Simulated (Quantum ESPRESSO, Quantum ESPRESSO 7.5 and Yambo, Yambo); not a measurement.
## Quasiparticle gap of TlBr (Pm-3m) in Yambo

Wanted: ground state, empty states, screening and self-energy for TlBr (Pm-3m).

Calculated with Quantum ESPRESSO 7.5 and Yambo 5.3.0; PBE and many-body steps on it, plane waves.

## (1) The structure

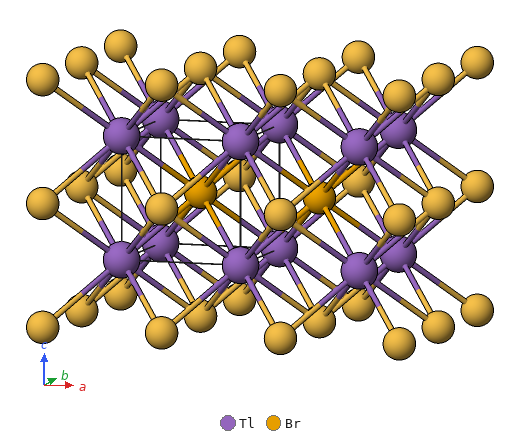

The starting structure, seen slightly off an axis (thallium purple, bromine orange). 2×1×1 cells are drawn. Some periodic images of atoms are drawn too.

As a file:

```cif
data_structure
_symmetry_space_group_name_H-M 'Pm-3m'
_symmetry_Int_Tables_number 221
_cell_length_a 3.9800
_cell_length_b 3.9800
_cell_length_c 3.9800
_cell_angle_alpha 90.000
_cell_angle_beta 90.000
_cell_angle_gamma 90.000
_cell_volume 63.04
loop_
_atom_site_label
_atom_site_type_symbol
_atom_site_symmetry_multiplicity
_atom_site_Wyckoff_symbol
_atom_site_fract_x
_atom_site_fract_y
_atom_site_fract_z
_atom_site_occupancy
Tl1 Tl 1 a 0.00000 0.00000 0.00000 1
Br1 Br 1 b 0.50000 0.50000 0.50000 1
```

The cell and positions come from the Crystallography Open Database and are kept as given unless a step says otherwise. Spin-orbit coupling is left out unless a step names it.

## (2) Ground state

This step: Quantum ESPRESSO 7.5; DFT, PBE, plane waves, norm-conserving pseudopotentials.

The ground-state density comes first.

The input, pw.in:

```
&control
  calculation = 'scf'
  prefix = 'x'
  outdir = 'o'
  pseudo_dir = 'pseudo'
/
&system
  ibrav = 0
  nat = 2
  ntyp = 2
  ecutwfc = 76.0
  nbnd = 24
  force_symmorphic = .true.
/
&electrons
  conv_thr = 1e-10
  electron_maxstep = 80
  mixing_beta = 0.5
/
ATOMIC_SPECIES
  Tl 204.38 Tl.upf
  Br 79.904 Br.upf
CELL_PARAMETERS angstrom
  3.9800000000 0.0000000000 0.0000000000
  0.0000000000 3.9800000000 0.0000000000
  0.0000000000 0.0000000000 3.9800000000
ATOMIC_POSITIONS crystal
  Tl 0.0000000000 0.0000000000 0.0000000000
  Br 0.5000000000 0.5000000000 0.5000000000
K_POINTS automatic
  6 6 6 0 0 0
```

Started as:

```console
$ OMP_NUM_THREADS=1 mpirun -n 4 pw.x -nk 4 -in pw.in > pw.out
```

Output:

```text
Program PWSCF v.7.5 starts

     This program is part of the open-source Quantum ESPRESSO suite
     for quantum simulation of materials; please cite
         "P. Giannozzi et al., J. Phys.:Condens. Matter 21 395502 (2009);
         "P. Giannozzi et al., J. Phys.:Condens. Matter 29 465901 (2017);
         "P. Giannozzi et al., J. Chem. Phys. 152 154105 (2020);
     in publications or presentations arising from this work. More details at
     Message from routine setup:
     using ibrav=0 with symmetry is DISCOURAGED, use correct ibrav instead

     G-vector sticks info

     bravais-lattice index     =            0
     lattice parameter (alat)  =       7.5211  a.u.
     unit-cell volume          =     425.4473 (a.u.)^3
     number of atoms/cell      =            2
     number of atomic types    =            2
     number of electrons       =        38.00
     number of Kohn-Sham states=           24
     kinetic-energy cutoff     =      76.0000  Ry
     charge density cutoff     =     304.0000  Ry
     scf convergence threshold =      1.0E-10
     mixing beta               =       0.5000
     number of iterations used =            8  plain     mixing
     Exchange-correlation= PBE
                           (   1   4   3   4   0   0   0)

     celldm(1)=   7.521110  celldm(2)=   0.000000  celldm(3)=   0.000000
     celldm(4)=   0.000000  celldm(5)=   0.000000  celldm(6)=   0.000000

     crystal axes: (cart. coord. in units of alat)
               a(1) = (   1.000000   0.000000   0.000000 )
               a(2) = (   0.000000   1.000000   0.000000 )
               a(3) = (   0.000000   0.000000   1.000000 )

     reciprocal axes: (cart. coord. in units 2 pi/alat)
               b(1) = (  1.000000  0.000000  0.000000 )
               b(2) = (  0.000000  1.000000  0.000000 )
               b(3) = (  0.000000  0.000000  1.000000 )
     Pseudo is Norm-conserving + core correction, Zval = 21.0
     Generated using ONCVPSP code by D. R. Hamann
     Using radial grid of 2026 points,  7 beta functions with:
     Pseudo is Norm-conserving + core correction, Zval = 17.0
     Generated using ONCVPSP code by D. R. Hamann
     Using radial grid of 1098 points,  6 beta functions with:
     Tl               21.00   204.38000     Tl( 1.00)
     Br               17.00    79.90400     Br( 1.00)

     48 Sym. Ops., with inversion, found

   Cartesian axes

     site n.     atom                  positions (alat units)
         1        Tl     tau(   1) = (   0.0000000   0.0000000   0.0000000  )
         2        Br     tau(   2) = (   0.5000000   0.5000000   0.5000000  )

     number of k points=    20
                       cart. coord. in units 2pi/alat
        k(    1) = (   0.0000000   0.0000000   0.0000000), wk =   0.0092593
        k(    2) = (   0.0000000   0.0000000   0.1666667), wk =   0.0555556
        k(    3) = (   0.0000000   0.0000000   0.3333333), wk =   0.0555556
        k(    4) = (   0.0000000   0.0000000  -0.5000000), wk =   0.0277778
        k(    5) = (   0.0000000   0.1666667   0.1666667), wk =   0.1111111
        k(    6) = (   0.0000000   0.1666667   0.3333333), wk =   0.2222222
        k(    7) = (   0.0000000   0.1666667  -0.5000000), wk =   0.1111111
        k(    8) = (   0.0000000   0.3333333   0.3333333), wk =   0.1111111
        k(    9) = (   0.0000000   0.3333333  -0.5000000), wk =   0.1111111
        k(   10) = (   0.0000000  -0.5000000  -0.5000000), wk =   0.0277778
     [... 8 further rows ...]
        k(   19) = (   0.3333333  -0.5000000  -0.5000000), wk =   0.0555556
        k(   20) = (  -0.5000000  -0.5000000  -0.5000000), wk =   0.0092593

     Dense  grid:    38089 G-vectors     FFT dimensions: (  45,  45,  45)

     Initial potential from superposition of free atoms

     starting charge      37.9950, renormalised to      38.0000
     Starting wfcs are   22 randomized atomic wfcs +    2 random wfcs

     per-process dynamical memory:    34.4 Mb

     Self-consistent Calculation

     iteration #  1     ecut=    76.00 Ry     beta= 0.50

     Threshold (ethr) on eigenvalues was too large:
     Diagonalizing with lowered threshold

     total energy              =    -652.97522549 Ry
     estimated scf accuracy    <       0.05541468 Ry

     iteration #  2     ecut=    76.00 Ry     beta= 0.50

     total energy              =    -652.98900958 Ry
     estimated scf accuracy    <       0.00389630 Ry

     iteration #  3     ecut=    76.00 Ry     beta= 0.50

     total energy              =    -652.98954180 Ry
     estimated scf accuracy    <       0.00048605 Ry

     iteration #  4     ecut=    76.00 Ry     beta= 0.50

     total energy              =    -652.98960026 Ry
     estimated scf accuracy    <       0.00001841 Ry

     iteration #  5     ecut=    76.00 Ry     beta= 0.50

     total energy              =    -652.98960396 Ry
     estimated scf accuracy    <       0.00000608 Ry

     iteration #  6     ecut=    76.00 Ry     beta= 0.50

     total energy              =    -652.98960467 Ry
     estimated scf accuracy    <       0.00000283 Ry

     iteration #  7     ecut=    76.00 Ry     beta= 0.50

     total energy              =    -652.98960529 Ry
     estimated scf accuracy    <       0.00000016 Ry

     iteration #  8     ecut=    76.00 Ry     beta= 0.50

     total energy              =    -652.98960531 Ry
     estimated scf accuracy    <          5.9E-10 Ry

     iteration #  9     ecut=    76.00 Ry     beta= 0.50

     End of self-consistent calculation

          k = 0.0000 0.0000 0.0000 (  4729 PWs)   bands (ev):

  -117.9294 -63.0348 -63.0348 -63.0348 -51.9405 -51.9405 -51.9405 -51.9402
   -51.9402  -6.2062  -2.5774  -2.5774  -2.4015  -2.4015  -2.4015   2.8811
     6.2296   6.2296   6.2296  14.5495  14.5495  14.7602  14.7602  14.7602

          k = 0.0000 0.0000 0.1667 (  4773 PWs)   bands (ev):

  -117.9295 -63.0349 -63.0348 -63.0348 -51.9405 -51.9405 -51.9405 -51.9402
   -51.9402  -6.1500  -2.5748  -2.5445  -2.4167  -2.4167  -2.4001   2.6523
     6.3442   6.3442   6.3873  12.7392  14.3884  14.3884  14.7214  16.0518

          k = 0.0000 0.0000 0.3333 (  4769 PWs)   bands (ev):

  -117.9295 -63.0350 -63.0348 -63.0348 -51.9405 -51.9405 -51.9405 -51.9402
   -51.9401  -6.0320  -2.5697  -2.4810  -2.4467  -2.4467  -2.3974   2.2095
     6.5925   6.5925   6.9390  10.5793  13.6595  13.6595  15.1843  18.3902

          k = 0.0000 0.0000-0.5000 (  4748 PWs)   bands (ev):

     [... further k-points ...]

     highest occupied, lowest unoccupied level (ev):     7.5293    9.3938

!    total energy              =    -652.98960531 Ry
     estimated scf accuracy    <          6.0E-11 Ry

     The total energy is the sum of the following terms:
     one-electron contribution =    -372.40856520 Ry
     hartree contribution      =     184.27710542 Ry
     xc contribution           =    -113.33962619 Ry
     ewald contribution        =    -351.51851935 Ry

     convergence has been achieved in   9 iterations

     XML data file, charge density, pseudopotentials, collected wavefunctions

=------------------------------------------------------------------------------=
   JOB DONE.
=------------------------------------------------------------------------------=
```

It took 6.8 s on 4 MPI ranks of Intel Xeon 6975P-C (Granite Rapids), shared host; peak memory 0.33 GiB; 26 s of CPU time.

Numbers from this step:

| Property | Result |
| --- | --- |
| total energy | -8884.3762 eV |
| gap | 1.864 eV |
| k of the valence top | 0, 0, -0.5 |
| k of the conduction bottom | 0, 0, -0.5 |
| least direct gap | 1.864 eV |

The gap is direct, at (0.000, 0.000, -0.500).

## (3) Bands along the symmetry lines

The cheap functional maps the bands first; the places of the edges decide which points the dearer methods must see.

The input, pw.in:

```
&control
  calculation = 'bands'
  prefix = 'x'
  outdir = 'o'
  pseudo_dir = 'pseudo'
/
&system
  ibrav = 0
  nat = 2
  ntyp = 2
  ecutwfc = 76.0
  nbnd = 25
  force_symmorphic = .true.
/
&electrons
  conv_thr = 1e-9
  electron_maxstep = 80
  diago_full_acc = .true.
  diago_thr_init = 5e-6
/
ATOMIC_SPECIES
  Tl 204.38 Tl.upf
  Br 79.904 Br.upf
CELL_PARAMETERS angstrom
  3.9800000000 0.0000000000 0.0000000000
  0.0000000000 3.9800000000 0.0000000000
  0.0000000000 0.0000000000 3.9800000000
ATOMIC_POSITIONS crystal
  Tl 0.0000000000 0.0000000000 0.0000000000
  Br 0.5000000000 0.5000000000 0.5000000000
K_POINTS crystal
  50
  0.00000000 0.00000000 0.00000000 1
  0.00000000 0.06250000 0.00000000 1
  0.00000000 0.12500000 0.00000000 1
  0.00000000 0.18750000 0.00000000 1
  0.00000000 0.25000000 0.00000000 1
  0.00000000 0.31250000 0.00000000 1
  0.00000000 0.37500000 0.00000000 1
  0.00000000 0.43750000 0.00000000 1
  0.00000000 0.50000000 0.00000000 1
  0.06250000 0.50000000 0.00000000 1
  0.12500000 0.50000000 0.00000000 1
  0.18750000 0.50000000 0.00000000 1
  0.25000000 0.50000000 0.00000000 1
  0.31250000 0.50000000 0.00000000 1
  0.37500000 0.50000000 0.00000000 1
  0.43750000 0.50000000 0.00000000 1
  0.50000000 0.50000000 0.00000000 1
  0.43750000 0.43750000 0.00000000 1
  0.37500000 0.37500000 0.00000000 1
  0.31250000 0.31250000 0.00000000 1
  0.25000000 0.25000000 0.00000000 1
  0.18750000 0.18750000 0.00000000 1
  0.12500000 0.12500000 0.00000000 1
  0.06250000 0.06250000 0.00000000 1
  0.00000000 0.00000000 0.00000000 1
  0.06250000 0.06250000 0.06250000 1
  0.12500000 0.12500000 0.12500000 1
  0.18750000 0.18750000 0.18750000 1
  0.25000000 0.25000000 0.25000000 1
  0.31250000 0.31250000 0.31250000 1
  0.37500000 0.37500000 0.37500000 1
  0.43750000 0.43750000 0.43750000 1
  0.50000000 0.50000000 0.50000000 1
  0.43750000 0.50000000 0.43750000 1
  0.37500000 0.50000000 0.37500000 1
  0.31250000 0.50000000 0.31250000 1
  0.25000000 0.50000000 0.25000000 1
  0.18750000 0.50000000 0.18750000 1
  0.12500000 0.50000000 0.12500000 1
  0.06250000 0.50000000 0.06250000 1
  0.00000000 0.50000000 0.00000000 1
  0.50000000 0.50000000 0.50000000 1
  0.50000000 0.50000000 0.43750000 1
  0.50000000 0.50000000 0.37500000 1
  0.50000000 0.50000000 0.31250000 1
  0.50000000 0.50000000 0.25000000 1
  0.50000000 0.50000000 0.18750000 1
  0.50000000 0.50000000 0.12500000 1
  0.50000000 0.50000000 0.06250000 1
  0.50000000 0.50000000 0.00000000 1
```

Output:

```text
[banner, memory and clock lines left out]
Program PWSCF v.7.5 starts

     Atomic positions and unit cell read from directory:
     o/x.save/

     Message from routine setup:
     using ibrav=0 with symmetry is DISCOURAGED, use correct ibrav instead

     G-vector sticks info

     bravais-lattice index     =            0
     lattice parameter (alat)  =       7.5211  a.u.
     unit-cell volume          =     425.4473 (a.u.)^3
     number of atoms/cell      =            2
     number of atomic types    =            2
     number of electrons       =        38.00
     number of Kohn-Sham states=           25
     kinetic-energy cutoff     =      76.0000  Ry
     charge density cutoff     =     304.0000  Ry
     Exchange-correlation= PBE
                           (   1   4   3   4   0   0   0)

     celldm(1)=   7.521110  celldm(2)=   0.000000  celldm(3)=   0.000000
     celldm(4)=   0.000000  celldm(5)=   0.000000  celldm(6)=   0.000000

     crystal axes: (cart. coord. in units of alat)
               a(1) = (   1.000000   0.000000   0.000000 )
               a(2) = (   0.000000   1.000000   0.000000 )
               a(3) = (   0.000000   0.000000   1.000000 )

     reciprocal axes: (cart. coord. in units 2 pi/alat)
               b(1) = (  1.000000  0.000000  0.000000 )
               b(2) = (  0.000000  1.000000  0.000000 )
               b(3) = (  0.000000  0.000000  1.000000 )
     Pseudo is Norm-conserving + core correction, Zval = 21.0
     Generated using ONCVPSP code by D. R. Hamann
     Using radial grid of 2026 points,  7 beta functions with:
     Pseudo is Norm-conserving + core correction, Zval = 17.0
     Generated using ONCVPSP code by D. R. Hamann
     Using radial grid of 1098 points,  6 beta functions with:
     Tl               21.00   204.38000     Tl( 1.00)
     Br               17.00    79.90400     Br( 1.00)

     48 Sym. Ops., with inversion, found

   Cartesian axes

     site n.     atom                  positions (alat units)
         1        Tl     tau(   1) = (   0.0000000   0.0000000   0.0000000  )
         2        Br     tau(   2) = (   0.5000000   0.5000000   0.5000000  )

     number of k points=    50
                       cart. coord. in units 2pi/alat
        k(    1) = (   0.0000000   0.0000000   0.0000000), wk =   0.0400000
        k(    2) = (   0.0000000   0.0625000   0.0000000), wk =   0.0400000
        k(    3) = (   0.0000000   0.1250000   0.0000000), wk =   0.0400000
[...]
[... 38 further rows ...]
        k(   49) = (   0.5000000   0.5000000   0.0625000), wk =   0.0400000
        k(   50) = (   0.5000000   0.5000000   0.0000000), wk =   0.0400000

     Dense  grid:    38089 G-vectors     FFT dimensions: (  45,  45,  45)

     The potential is recalculated from file :
     o/x.save/charge-density

     Starting wfcs are   22 randomized atomic wfcs +    3 random wfcs

     Band Structure Calculation

     End of band structure calculation

          k = 0.0000 0.0000 0.0000 (  4729 PWs)   bands (ev):

  -117.9295 -63.0349 -63.0349 -63.0349 -51.9404 -51.9404 -51.9404 -51.9401
   -51.9401  -6.2062  -2.5775  -2.5775  -2.4016  -2.4016  -2.4016   2.8811
     6.2297   6.2297   6.2297  14.5495  14.5495  14.7602  14.7602  14.7602
    18.6878

          k = 0.0000 0.0625 0.0000 (  4773 PWs)   bands (ev):

[...]
18.9479

          k = 0.0000 0.1250 0.0000 (  4793 PWs)   bands (ev):

[...]
19.5717

[...]
k = 0.5000 0.5000 0.0625 (  4748 PWs)   bands (ev):

[...]
18.1731

          k = 0.5000 0.5000 0.0000 (  4780 PWs)   bands (ev):

[...]
-51.9400  -5.8569  -2.5049  -2.4448  -2.4448  -2.4054  -2.3498   3.7820
     4.6048   4.6048   6.8125  12.4037  12.4037  14.9207  15.2301  17.8771
    18.0509

     XML data file, pseudopotentials, collected wavefunctions
```

The job ended after 3.9 s (4 MPI ranks; peak memory 0.28 GiB).

Numbers from this step:

- gap: 1.864 eV
- k of the valence top: 0, 0.5, 0
- k of the conduction bottom: 0, 0.5, 0
- least direct gap: 1.864 eV

The gap is 1.864 eV, as in the run before at this level.

The electronic bands at the labelled points (eV, zero at the top of the highest filled band):

```
    point  band 16  band 17  band 18  band 19  band 20  band 21  band 22  band 23
        Γ    -4.65    -1.30    -1.30    -1.30     7.02     7.02     7.23     7.23
        X    -5.53    -0.80    -0.80     0.00     1.86     5.77     5.77     8.02
        M    -3.75    -2.92    -2.92    -0.72     4.87     4.87     7.39     7.70
        Γ    -4.65    -1.30    -1.30    -1.30     7.02     7.02     7.23     7.23
        R    -2.75    -1.92    -1.92    -1.92     2.15     2.15     2.15    12.81
        X    -5.53    -0.80    -0.80     0.00     1.86     5.77     5.77     8.02
jump to R    -2.75    -1.92    -1.92    -1.92     2.15     2.15     2.15    12.81
        M    -3.75    -2.92    -2.92    -0.72     4.87     4.87     7.39     7.70
```

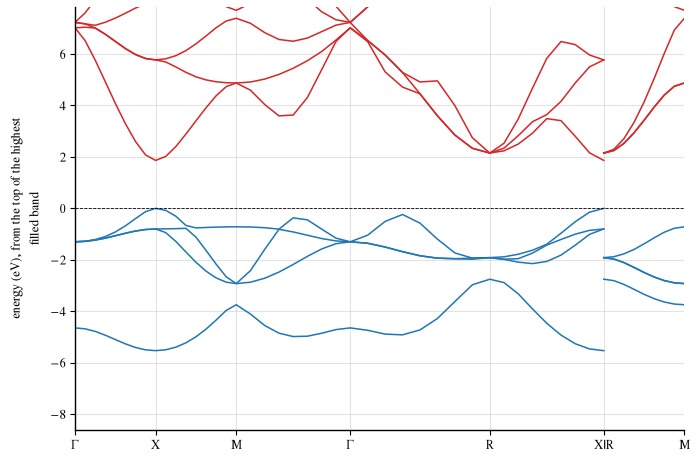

Electronic bands along the path; lines of filled and empty bands in two colours.

(Continued in part 2 of 3.)

[Paths, hosts, dates, memory and timing lines, banners, echoed tables and standing remarks are left out of the program output.]

[Logs are printed without paths, hosts, clocks, repeated set-up lines and the standing remarks that a program may print on its own settings, such as how far it seeks lower states.]

[Runs of the session that timed out or met a known fault of the program may be left out.]

[Hosts, paths, dates, database ids (printed as entryN), source tags and the programs' standing remarks are cut or masked in the printed files.]
